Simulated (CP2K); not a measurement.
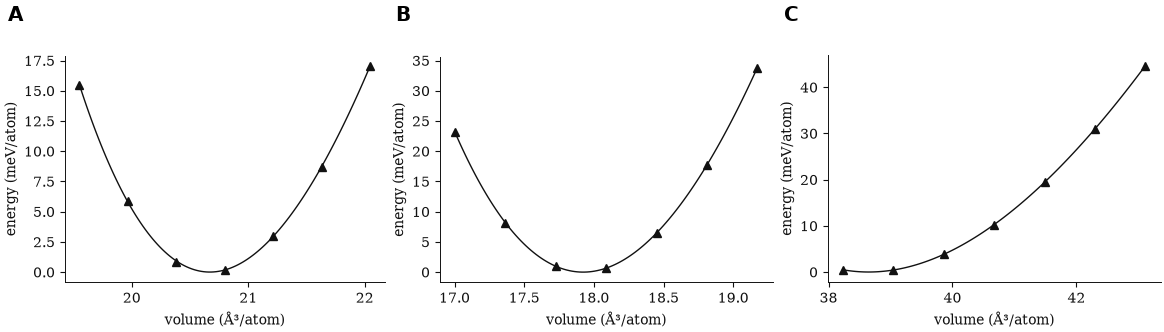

Each panel shows the energy against volume for one of these solids: InAg, Pm-3m (No. 221); Pb, Fd-3m (No. 227); ZrS, Fm-3m (No. 225).

Calculation (CP2K 2026.2): DFT in Gaussian orbitals with a plane-wave density, no spin polarisation; energies at scaled volumes of the given cell, shape and fractions fixed, counted from the fit's minimum, third-order Birch-Murnaghan fit. Level: r2SCAN.

**Which panel belongs to which solid?**

A is InAg (energy from 0.19 meV/atom to 17.01 meV/atom, V0 20.67 Å³/atom, B0 70.7 GPa); B is ZrS (energy from 0.64 meV/atom to 33.83 meV/atom, V0 17.92 Å³/atom, B0 142 GPa); C is Pb (energy from 0.43 meV/atom to 44.68 meV/atom, V0 38.65 Å³/atom, B0 34.2 GPa).

For Pb, limits of the calculation: spin-orbit coupling left out, heavy elements.

Timing: 3 timed runs behind this (r2SCAN equation of state; inputs of 2 atoms) needed 2.5 to 23 min of wall time each, on one thread of Intel Xeon 6975P-C (Granite Rapids). The hosts were shared with other jobs.
